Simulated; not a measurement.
# Phonons of NbC

Niobocarbide (NbC), cubic, space group Fm3̄m (No. 225), with a = 4.485 Å. Frequencies computed with PBE by linear response on a 4 × 4 × 4 mesh of wavevectors, at the computed lattice constants.

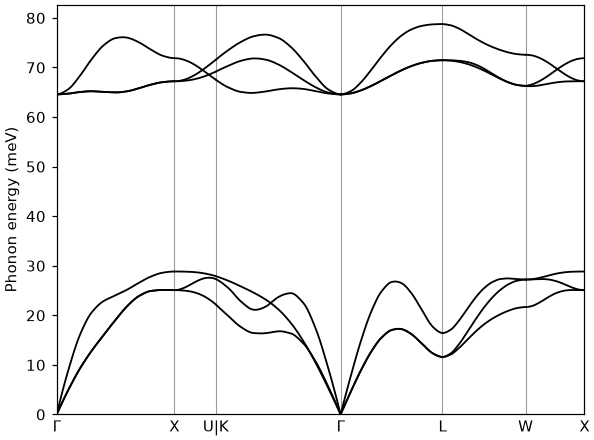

The top of the dispersion is 78.8 meV, reached at L. A gap from 28.8 to 64.6 meV parts the acoustic from the optical branches on these lines. Along Γ–X, for example, the two lowest branches coincide: they are the transverse acoustic pair, which reaches 25.1 meV at X.

| point | frequencies (meV) |
| --- | --- |
| Γ | 0.0 (3×), 64.6 (3×) |
| X | 25.1 (2×), 28.8, 67.2 (2×), 71.9 |
| U, K | 22.2, 27.3, 27.9, 67.5, 69.2, 71.6 |
| L | 11.6 (2×), 16.4, 71.5 (2×), 78.8 |
| W | 21.7, 27.2 (2×), 66.3 (2×), 72.6 |

Measured cost: 2.2 min on 4 threads of Intel Xeon 6975P-C (Granite Rapids), shared host (DFPT phonons, PBE, NbC, 2 atoms, k-mesh 16×16×16, cutoff 420 eV, q-mesh 4×4×4).
